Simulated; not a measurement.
## Formation energy and levels of the complex V_Be-P_C in Be2C (Fm-3m)

Wanted: the transition levels of a complex in Be2C (Fm-3m), from a cell of 81 host atoms with 1 site emptied and P put on another atom's site.

Calculated with an electronic-structure code; place-levels on PBE runs: charge-transition levels and formation energies with image-charge correction and potential alignment at the atomic sites.

**1. Set-up**

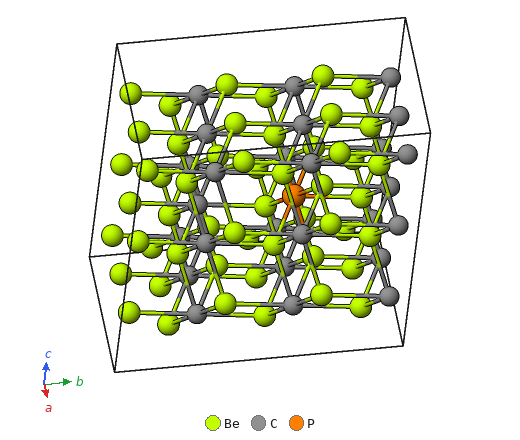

The starting structure, seen slightly off an axis (beryllium green, carbon grey, phosphorus orange).

The cell holds 80 atoms: 53 Be, 26 C and 1 P. Cell: a = 9.182 Å, b = 9.182 Å, c = 9.182 Å, α = 60.0°, β = 60.0°, γ = 60.0°. It derives from Be2C (space group Fm-3m). Nearest the centre at fractional (0.375, 0.542, 0.375): P50 at 0.94 Å, Be13 at 1.79 Å, Be37 at 1.79 Å, Be10 at 1.79 Å, Be49 at 2.36 Å, Be46 at 2.36 Å, Be23 at 2.36 Å, C44 at 2.36 Å.

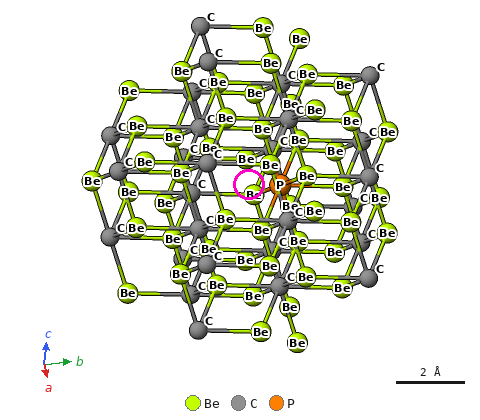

The atoms within 5 Å of the centre. A ring marks the centre wherever it is empty.

As a file:

```xyz
80
Lattice="0.0000 6.4926 6.4926 6.4926 0.0000 6.4926 6.4926 6.4926 0.0000" Properties=species:S:1:pos:R:3 pbc="T T T"
Be    3.2463    3.2463    3.2463
Be    1.0821    1.0821    1.0821
C     0.0000    0.0000    0.0000
Be    5.4105    5.4105    3.2463
Be    3.2463    3.2463    1.0821
C     2.1642    2.1642    0.0000
Be    7.5747    7.5747    3.2463
Be    5.4105    5.4105    1.0821
C     4.3284    4.3284    0.0000
Be    5.4105    3.2463    5.4105
Be    3.2463    1.0821    3.2463
C     2.1642    0.0000    2.1642
Be    7.5747    5.4105    5.4105
Be    5.4105    3.2463    3.2463
C     4.3284    2.1642    2.1642
Be    9.7389    7.5747    5.4105
Be    7.5747    5.4105    3.2463
C     6.4926    4.3284    2.1642
Be    7.5747    3.2463    7.5747
Be    5.4105    1.0821    5.4105
C     4.3284    0.0000    4.3284
Be    9.7389    5.4105    7.5747
Be    7.5747    3.2463    5.4105
C     6.4926    2.1642    4.3284
Be   11.9031    7.5747    7.5747
Be    9.7389    5.4105    5.4105
C     8.6568    4.3284    4.3284
Be    3.2463    5.4105    5.4105
Be    1.0821    3.2463    3.2463
C     0.0000    2.1642    2.1642
Be    5.4105    7.5747    5.4105
Be    3.2463    5.4105    3.2463
C     2.1642    4.3284    2.1642
Be    7.5747    9.7389    5.4105
Be    5.4105    7.5747    3.2463
C     4.3284    6.4926    2.1642
Be    5.4105    5.4105    7.5747
Be    3.2463    3.2463    5.4105
C     2.1642    2.1642    4.3284
Be    7.5747    7.5747    7.5747
C     4.3284    4.3284    4.3284
Be    9.7389    9.7389    7.5747
Be    7.5747    7.5747    5.4105
C     6.4926    6.4926    4.3284
Be    7.5747    5.4105    9.7389
Be    5.4105    3.2463    7.5747
C     4.3284    2.1642    6.4926
Be    9.7389    7.5747    9.7389
Be    7.5747    5.4105    7.5747
P     6.4926    4.3284    6.4926
Be   11.9031    9.7389    9.7389
Be    9.7389    7.5747    7.5747
C     8.6568    6.4926    6.4926
Be    3.2463    7.5747    7.5747
Be    1.0821    5.4105    5.4105
C     0.0000    4.3284    4.3284
Be    5.4105    9.7389    7.5747
Be    3.2463    7.5747    5.4105
C     2.1642    6.4926    4.3284
Be    7.5747   11.9031    7.5747
Be    5.4105    9.7389    5.4105
C     4.3284    8.6568    4.3284
Be    5.4105    7.5747    9.7389
Be    3.2463    5.4105    7.5747
C     2.1642    4.3284    6.4926
Be    7.5747    9.7389    9.7389
Be    5.4105    7.5747    7.5747
C     4.3284    6.4926    6.4926
Be    9.7389   11.9031    9.7389
Be    7.5747    9.7389    7.5747
C     6.4926    8.6568    6.4926
Be    7.5747    7.5747   11.9031
Be    5.4105    5.4105    9.7389
C     4.3284    4.3284    8.6568
Be    9.7389    9.7389   11.9031
Be    7.5747    7.5747    9.7389
C     6.4926    6.4926    8.6568
Be   11.9031   11.9031   11.9031
Be    9.7389    9.7389    9.7389
C     8.6568    8.6568    8.6568
```

The host's dielectric constants go in as inputs: 6.98 for the electrons alone, 14.93 with the ions, computed on the host (DFPT, PBE).

The cell's shortest repeat is 9.2 Å.

**2. What was run first**

Levels follow from differences of total energies between charge states, each relaxed by itself.

Each atom starts 0.05 Å or so off its site in a random direction: a symmetric start keeps its symmetry, and would miss off-centre moves and Jahn–Teller distortions. Forces are taken at the zone centre alone. The cell holds 2 electrons more than the neutral one, with a uniform background that keeps it neutral on the whole. The electron count is odd, so at least one spin is unpaired; this run locks the moment at 1 μB.

One state's input; the others differ in charge, spin, start and seed, and in occupations where the table says so.

qm2_M1.relax/input.yaml reads:

```yaml
crystal:
  lattice:
    - [0.0, 2.16419706, 2.16419706]
    - [2.16419706, 0.0, 2.16419706]
    - [2.16419706, 2.16419706, 0.0]
  atoms:
    - { symbol: Be, position: [0.75, 0.75, 0.75] }
    - { symbol: Be, position: [0.25, 0.25, 0.25] }
    - { symbol: C, position: [0.0, 0.0, 0.0] }
  supercell: [3, 3, 3]
  defects: [{ vacancy: 40 }, { substitution: { at: 50, symbol: P } }]
total_charge: -2
basis:
  ecutwfc: 420
  xc_grid: 2
hamiltonian:
  xc: pbe
kpoints:
  mp_grid: { grid: [1, 1, 1] }
magnetization:
  spin_polarized: true
  initial_magnetization: 1
  spin_locking: { lock_magnetization: hard }
scf:
  occupations: { method: fixed }
  max_iter: 60
output:
  forces: true
  charged_corrections:
    epsilon: 6.98
    static_epsilon: 14.93
    defect_position: [0.375, 0.541667, 0.375]
relax:
  f_tol: 0.02
  max_steps: 80
  random_displacement: { amplitude: 0.05, seed: 9409 }
checkpoint:
  write: "../qm2_M1.relax.run"
  compress: false
  write_wavefunctions: true
  write_every: 100000
```

Launch:

```bash
> dft run input.yaml --threads 2 --pin off --max-ram 3768MiB --backend cpu --events-out ev --progress --plain --runs-dir out
```

The relaxed structure is kept and the sampling changed to a 2×2×2 shifted mesh.

The run of this state that the levels use, under PBE:

qm2_M1.point/input.yaml reads:

```yaml
crystal:
  checkpoint: "../qm2_M1.relax.run"
  host: checkpoint
total_charge: -2
basis:
  ecutwfc: 420
  xc_grid: 2
hamiltonian:
  xc: pbe
kpoints:
  mp_grid: { grid: [2, 2, 2], shift: [0.5, 0.5, 0.5] }
magnetization:
  spin_polarized: true
  initial_magnetization: 1
  spin_locking: { lock_magnetization: hard }
scf:
  occupations: { method: fermi_dirac, width: 0.01 }
  max_iter: 60
output:
  forces: true
  eigenvalues: true
  charged_corrections:
    epsilon: 6.98
    static_epsilon: 14.93
    defect_position: [0.375, 0.541667, 0.375]
  eigenstates: { localisation: true }
  populations: true
  efg: {}
checkpoint:
  read: "../qm2_M1.relax.run"
  write: "../qm2_M1.point.run"
  compress: false
  write_wavefunctions: false
  write_every: 100000
```

Relaxations under PBE at the zone centre alone; times on 2 threads of Arm Neoverse V1, shared host:

```tsv
charge	moment (μB)	occupations	outcome	steps	largest displacement against the far atoms (Å)	time
−2	1	fixed	converged	9	0.20	95 s
−1	0	fixed	converged	5	0.20	24 s
−1	2	fixed	converged	12	0.21	2.3 min
0	1	fixed	converged	10	0.20	1.7 min
+1	0	fixed	not converged	-	-	21 s
+1	0	fermi-dirac	converged	9	0.22	46 s
+1	2	fixed	converged	7	0.21	74 s
```

Single points under PBE at a 2×2×2 shifted mesh; times on 2 threads of Arm Neoverse V1, shared host:

```tsv
charge	moment (μB)	occupations	outcome	time
−2	1	fermi-dirac	converged	2.7 min
−1	0	fermi-dirac	converged	68 s
−1	2	fermi-dirac	converged	2.9 min
0	1	fermi-dirac	converged	2.8 min
+1	0	fermi-dirac	converged	65 s
+1	2	fermi-dirac	converged	2.9 min
```

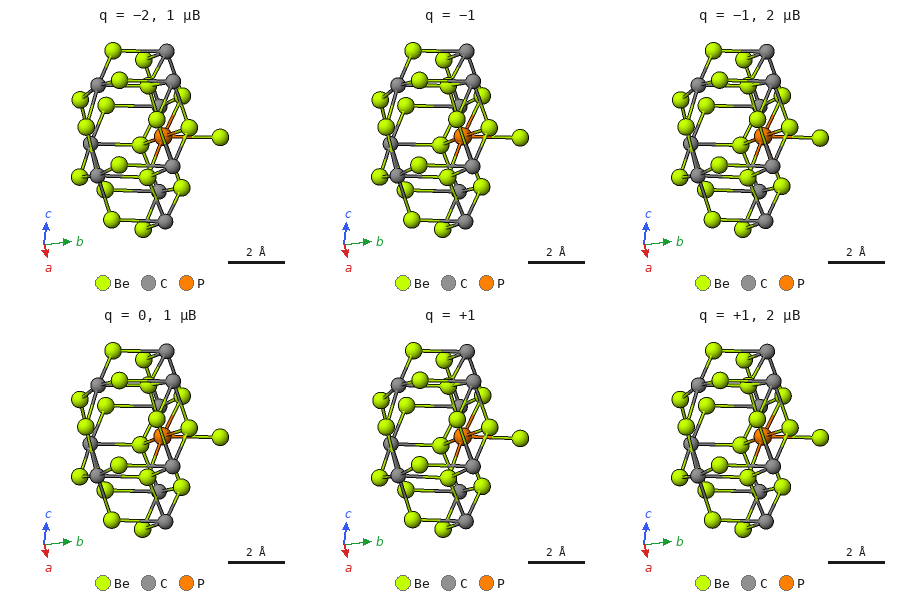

The structures near the centre after relaxation with PBE, by charge.

Distances (Å) from the ideal centre to the nearest atoms after relaxation with PBE:

```tsv
charge	moment (μB)	1.	2.	3.	4.	5.	6.
−2	1	P 0.84	Be 1.93	Be 1.94	Be 1.94	C 2.48	C 2.48
−1	0	P 0.82	Be 1.93	Be 1.94	Be 1.94	C 2.48	Be 2.48
−1	2	P 0.83	Be 1.93	Be 1.93	Be 1.96	C 2.47	C 2.48
0	1	P 0.81	Be 1.93	Be 1.94	Be 1.95	C 2.47	Be 2.48
+1	0	P 0.81	Be 1.92	Be 1.93	Be 1.97	C 2.46	C 2.48
+1	2	P 0.80	Be 1.93	Be 1.94	Be 1.95	C 2.48	C 2.48
```

**3. Placing the levels, PBE**

A charged cell interacts with its images and the background, and its potential has another zero than the host's. place-levels removes the first by a point-charge model, screened by the static dielectric constant since the ions have relaxed around the charge, and the second by comparing potentials at atoms far from the defect.

The host is a run of the defect-free crystal in the same cutoffs, grids and k-points, so that basis and sampling errors cancel in part in the differences. Chemical potentials are energies per atom of Be (hcp), C (diamond) and P (black phosphorus), run with the same functional and cutoff. Carbon is taken as diamond, which semilocal functionals can put about 0.1 eV an atom over graphite.

levels.point.yaml reads:

```yaml
host:
  run: host.point.run
states: [qm2_M1.point.run, qm1.point.run, qm1_M2.point.run, q0_M1.point.run, qp1.point.run, qp1_M2.point.run]
geometry_from:
  qm2_M1.point.run: qm2_M1.relax.run
  qm1.point.run: qm1.relax.run
  qm1_M2.point.run: qm1_M2.relax.run
  q0_M1.point.run: q0_M1.relax.run
  qp1.point.run: qp1.relax_smeared.run
  qp1_M2.point.run: qp1_M2.relax.run
chemical_potentials:
  Be:
    energy: -92.76602
    dataset: <sha256 of the dataset>
  C:
    energy: -250.807873
    dataset: <sha256 of the dataset>
  P:
    energy: -755.673589
    dataset: <sha256 of the dataset>
```

Launch:

```bash
> dft place-levels levels.point.yaml -- --threads 2 --pin off --max-ram 3768MiB
```

Numbers of over 12 decimals in the logs are rounded to 6 here.

Log:

```text
[... repeated set-up lines and file paths are left out, and long positions are rounded to six places ...]
(+1/0) 0.000 eV above the valence edge (-0.375 eV without the band-filling correction), 1.171 eV under the conduction edge
(0/-1) 0.000 eV above the valence edge (-0.072 eV without the band-filling correction), 1.171 eV under the conduction edge
(-1/-2) 1.301 eV above the valence edge (+2.267 eV without the band-filling correction), in the conduction band
formation energy of charge +1: +3.483 eV with the Fermi level at the valence edge
formation energy of charge 0: +3.483 eV with the Fermi level at the valence edge
formation energy of charge -1: +3.483 eV with the Fermi level at the valence edge
formation energy of charge -2: +4.784 eV with the Fermi level at the valence edge
  edges by pbe of host.levels_from (<dir>), its mesh sampled to repeats of 18.36 Å (the valence edge +0.220 eV and the conduction edge -0.504 eV from those of the host's own run), gap 1.171 eV; the host is sampled to repeats of 18.36 Å
  the defect's cells are sampled to repeats of 18.36 Å, like sampling
  charge +1: -12221.4166 eV with its correction of +0.066 eV, at epsilon 14.93, aligned at sites: -0.1045 eV, mean over 24 atomic sites at or beyond 4.59 Å from the defect at [0.3750, 0.5417, 0.3750], with +0.000000 for the charge's moments and without [...]
  states[4] (qp1.point.run): levels filled in part (TS 0.003 eV): its energy is of no whole electron's
  charge 0: +0.000 eV for its dipole among its images, +0.000 omitted
  states[3] (q0_M1.point.run): levels filled in part (TS 0.003 eV): its energy is of no whole electron's
  charge -1: -12202.6808 eV with its correction of +0.147 eV, at epsilon 14.93, aligned at sites: +0.0234 eV, mean over 24 atomic sites at or beyond 4.59 Å from the defect at [0.3750, 0.5417, 0.3750], with +0.000000 for the charge's moments and without [...]
  charge -2: -12190.8221 eV with its correction of +0.555 eV, at epsilon 14.93, aligned at sites: +0.0630 eV, mean over 24 atomic sites at or beyond 4.59 Å from the defect at [0.3750, 0.5417, 0.3750], with +0.000000 for the charge's moments and without [...]
  charge +1: states[5] (qp1_M2.point.run) stands 0.172 eV higher, with a moment of 2.00 μB against 0.00
  charge -1: states[2] (qm1_M2.point.run) stands 2.128 eV higher, with a moment of 2.00 μB against 0.00
  states[2] (qm1_M2.point.run): levels filled in part (TS 0.003 eV): its energy is of no whole electron's
  of states[4] (qp1.point.run): how wide its charge is, is not read beside other atoms or cores, and a band state would take no correction. [...]
  of states[3] (q0_M1.point.run): a band-filling correction moves a carrier to the host's band edge, which changes its energy by -0.072 eV; [...]
  of states[1] (qm1.point.run): how wide its charge is, is not read beside other atoms or cores, and a band state would take no correction. [...]
  of states[0] (qm2_M1.point.run): how wide its charge is, is not read beside other atoms or cores, and a band state would take no correction. [...]
  of states[5] (qp1_M2.point.run): how wide its charge is, is not read beside other atoms or cores, and a band state would take no correction. [...]
  of states[2] (qm1_M2.point.run): how wide its charge is, is not read beside other atoms or cores, and a band state would take no correction. [...]
Finding the band edges on the unit cell
Warning: crystal.symmetry: narrowed to the stabiliser of the k-point mesh — unitary ops 48 → 12; [...]
scf.lower_state_search is light: the run mostly follows only what its SCF or, in some runs, a test of equal spin channels shows. [...]
Engine: dft, aarch64-unknown-linux-gnu
Pseudopotentials: kind: paw
Pseudopotential: Be, paw, valence charge 2, recommended cutoff 420 eV (normal), Be.paw, content sha256 <sha256 of the dataset>
Pseudopotential: C, paw, valence charge 4, recommended cutoff 420 eV (normal), C.paw, content sha256 <sha256 of the dataset>
Functional definition: PBE
  name "PBE"
  cite "Perdew, Burke & Ernzerhof, Phys. Rev. Lett. 77, 3865 (1996) doi:10.1103/PhysRevLett.77.3865"
  parent pbe
  parameter kappa = 0.804
  parameter beta = 0.066725
  exchange = pbe_x(kappa = kappa, mu = beta*pi^2/3)
  correlation = pbe_c(beta = beta)
Crystal: 3 atoms, lattice volume = 20.273 Å³
Basis set: ecut = 420 eV, 411 PW (Γ), exchange–correlation on 48×48×48 points (8 copies of the dense FFT grid, shifted against one another)
Bands: 8, of which v1, the nominal top of the filled ones, is band 4 counted from 1 (3 counted from 0)
Symmetry: 12 space group operations
k-points: 28 of 216
Non-local potential: Be, projectors of the file, l = 0: 2, l = 1: 2, l = 2: 1
Non-local potential: C, projectors of the file, l = 0: 2, l = 1: 2, l = 2: 1
PAW form: soft (Blöchl's): semilocal exchange-correlation on the pseudo side does not see the compensation charge
PAW one-centre angular grid: Be, 110 points (default); XC on 64 Gauss nodes
PAW one-centre angular grid: C, 110 points (default); XC on 64 Gauss nodes
Initial density: superposition of atomic densities (neutral atoms: chi_scale 0, normalization atom), corrected by the library's trained network
Initial wavefunctions: pseudopotential atomic-orbital guess
Functional: x = pbe(κ = 0.804, μ = 0.219515), c = pbe(β = 0.066725)
SCF iter   1: F=—  HF=-437.172266 eV  |F-HF|=—  |Δ(HF+E_count)|=         —  Δρ=6.93e-4  dr2=2.40e-5  ethr=1.77e-3  ⟨swp⟩=6.0  Hψ=1685  notcnv=0
all-band conjugate gradients solve this SCF's bands
preconditioner: auto → none  [insulator: Δε(μ)=1.893 eV  Ē_g=13.909 eV  σ=0.010 eV  W_gap=1.00  n_scr=0 (ndim 8)  ℏωp=23.3 eV  f_vac=0.000  D(μ)=0.00/eV (n_scr^D=0)  ε∞_Penn≈3.8]
SCF iter   2: F=—  HF=-437.172468 eV  |F-HF|=—  |Δ(HF+E_count)|=   2.03e-4  Δρ=3.51e-4  dr2=6.09e-6  ethr=3.00e-7  ⟨swp⟩=2.1  Hψ=643  notcnv=0
SCF iter   3: F=—  HF=-437.172447 eV  |F-HF|=—  |Δ(HF+E_count)|=   2.13e-5  Δρ=1.16e-4  dr2=2.96e-6  ethr=7.61e-8  ⟨swp⟩=2.0  Hψ=336  notcnv=0
SCF iter   4: F=—  HF=-437.172446 eV  |F-HF|=—  |Δ(HF+E_count)|=   8.79e-7  Δρ=3.04e-5  dr2=1.89e-7  ethr=3.70e-8  ⟨swp⟩=2.1  Hψ=314  notcnv=0
iter 5 did not close the SCF: its close was put off for the readings that it lacked (scf_convergence_deferred on its scf_iter line)
SCF iter   5: F=-437.172446 eV  HF=-437.172446 eV  |F-HF|=2.45e-9  |Δ(HF+E_count)|=   4.03e-8  Δρ=4.75e-6  dr2=4.30e-9  ethr=2.36e-9  ⟨swp⟩=2.2  Hψ=320  notcnv=0
SCF iter   6: F=-437.172446 eV  HF=-437.172446 eV  |F-HF|=1.02e-10  |Δ(HF+E_count)|=  5.50e-10  Δρ=9.50e-7  dr2=1.71e-10  ethr=5.37e-11  ⟨swp⟩=1.0  Hψ=658  notcnv=0
SCF 1 converged in 6 iterations: F = -437.172446 eV  dr2 = 1.71e-10
  greatest PAW one-centre occupation: 0.622 electrons in one spin orbital (limit 2), on the C atom at site 2 (counted from 0), in its partial waves of l = 0
NSCF: frozen V_eff on 32 k-points
NSCF: frozen V_eff on 32 k-points
[...]
SCF converged after 6 iterations
Free energy (F): -437.172446 eV
Harris-Foulkes:  -437.172446 eV  (|F-HF|=1.02e-10)
Internal energy: -437.172446 eV  (E = F + TS)
E sigma→0 (E₀):  -437.172446 eV
Fermi energy:    10.317386 eV
--- Per-component energies (eV) ---
  E_band       = 25.248912
  E_kinetic    = 135.310953
  E_local      = -87.331747  (includes V_loc(G=0)·N_el)
  E_nonlocal   = 35.300948
  E_hartree    = 27.453488
  E_xc         = -89.306891
  E_vxc        = -103.451708  (∫ρ·V_xc dr)
  E_paw        = -218.377726  (= ΣΔE_a)
  E_vpaw       = -9.486625  (= ΣTr[D̂ρ^β])
  E_aug_tail   = 0.000007  (compensation charges beyond the density's cutoff)
  E_ewald      = -240.221477
  E_smearing   = -0.000000  (= −TS)
  E_closure    = 0.000000  (closes the sum)
  Σ components = -437.172446   (vs F -437.172446, Δ=0.00e0)
  [band-id]    e_kinetic+e_local+e_nonlocal+2·e_hartree+e_vxc+e_vpaw+e_augmentation_tail = 25.248802   (vs E_band 25.248912, Δ=-1.10e-4)
--- Band table (eV; the first three rows and the last of 28) ---
  k-point 0: bands = ["-5.3329", "8.6147", "9.3720", "9.3720", "14.0503", "14.0503", "14.3658", "16.6096"]
  k-point 1: bands = ["-4.7504", "6.0533", "7.6971", "9.0942", "14.7217", "15.3569", "15.9221", "17.3562"]
  [... further k-points left out ...]
  band table: 8 of 8 bands, residual norms ≤ 1.0e-3 eV; checked for missing levels (by up to 4 random probe vectors, on a GPU possibly others besides, in at most 1 round, or by a solve in the whole basis): settled at every k-point
Analysis tables were printed to stdout; those that stand in <dir> are files there too
```

It took 2.4 s on 2 threads of Arm Neoverse V1, shared host.

Under PBE the gap is 1.17 eV, (+1/0) 0.00 (with band filling), (0/−1) 0.00 (with band filling), (−1/−2) 1.30 (outside the gap) (with band filling) eV.

Levels between the charges placed, in eV above the valence top:

```tsv
	gap (eV)	(+1/0)	(0/−1)	(−1/−2)
PBE	1.17	0.00	0.00	1.30
```

Corrections by state:

```tsv
charge	moment (μB)	image terms and alignment (eV)	band filling (eV)	ε used	over the lowest of its charge, as the program ranks them, band filling apart (eV)
+1	0.0	0.066	-0.448	14.93	0.000
0	1.0	0.000	-0.072	-	0.000
−1	0.0	0.147	-	14.93	0.000
−2	1.0	0.555	-0.966	14.93	0.000
+1	2.0	0.066	-	14.93	0.172
−1	2.0	0.168	-	14.93	2.128
```

From the program's caveats on the states, each cut to its opening words:

- charge +1, −1, −2 (1 μB), +1 (2 μB), −1 (2 μB): how wide its charge is, is not read beside other atoms or cores, and a band state would take no correction
- charge +1: a band-filling correction moves a carrier to the host's band edge, which changes its energy by -0.448 eV
- charge +1: the host's ions (past the first shell or, of a walk that freed a part, those that it held) aren't shown at rest: they stand up to 0.203 Å off their sites, 2.18 [...]
- charge +1: its sublattices stand up to 0.0135 Å off the host's, which by the two runs' forces adds about +0.05 eV to its energy against the host's, and moves the band [...]
- charge 0 (1 μB): a band-filling correction moves a carrier to the host's band edge, which changes its energy by -0.072 eV
- charge 0 (1 μB): its sublattices stand up to 0.0063 Å off the host's, which by the two runs' forces adds about +0.01 eV to its energy against the host's, and moves the band [...]
- charge 0 (1 μB): its moments are held at its close (magnetization.spin_locking), by a field of 0.130 eV a Bohr magneton, and its energy and levels are of the state that this [...]
- charge −1: the host's ions (past the first shell or, of a walk that freed a part, those that it held) aren't shown at rest: they stand up to 0.183 Å off their sites, 2.17 [...]
- charge −2 (1 μB): a band-filling correction moves a carrier to the host's band edge, which changes its energy by -0.966 eV
- charge −2 (1 μB): the host's ions (past the first shell or, of a walk that freed a part, those that it held) aren't shown at rest: they stand up to 0.182 Å off their sites, 1.12 [...]
- charge −2 (1 μB): its moments are held at its close (magnetization.spin_locking), by a field of 0.210 eV a Bohr magneton, and its energy and levels are of the state that this [...]
- charge +1 (2 μB): the host's ions (past the first shell or, of a walk that freed a part, those that it held) aren't shown at rest: they stand up to 0.155 Å off their sites, 2.22 [...]
- charge +1 (2 μB): its sublattices stand up to 0.0065 Å off the host's, which by the two runs' forces adds about +0.02 eV to its energy against the host's, and moves the band [...]
- charge +1 (2 μB): its moments are held at its close (magnetization.spin_locking), by a field of 0.161 eV a Bohr magneton, and its energy and levels are of the state that this [...]

Chemical potentials of the elements' reference phases, run alike. Formation energies (elemental references), with the Fermi level at the valence top and at the conduction bottom (gap 1.17 eV):

```tsv
charge	at valence top (eV)	at conduction bottom (eV)	correction included (eV)
+1	3.48	4.65	-0.38
0	3.48	3.48	-0.07
−1	3.48	2.31	0.15
−2	4.78	2.44	-0.41
```

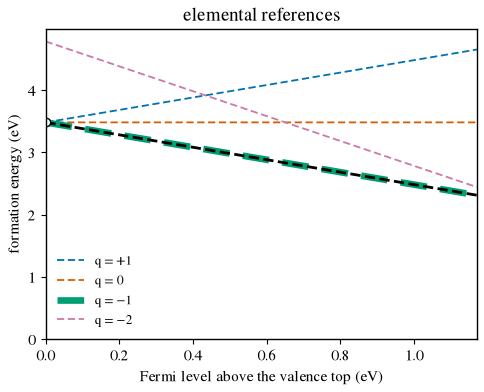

Formation energy against Fermi level; the thick line follows the lowest charge state and circles mark the transition levels.

[end of part 1 of 2]

[Logs are printed without paths, hosts, clocks, repeated set-up lines and the standing remarks that a program may print on its own settings, such as how far it seeks lower states.]

[Hosts, paths, dates, database ids (printed as entryN), source tags and the programs' standing remarks are cut or masked in the printed files.]

[Where a table of states has a column of steps, it counts the stored structures, which are thinned; the runs took as many ionic steps or more.]

[A defect's name tells the site on which it was built; relaxed atoms can leave that site.]

[For some hosts the program warned that the k-mesh of the response run may be too coarse for force constants and the static dielectric constant; such warnings are not shown here.]
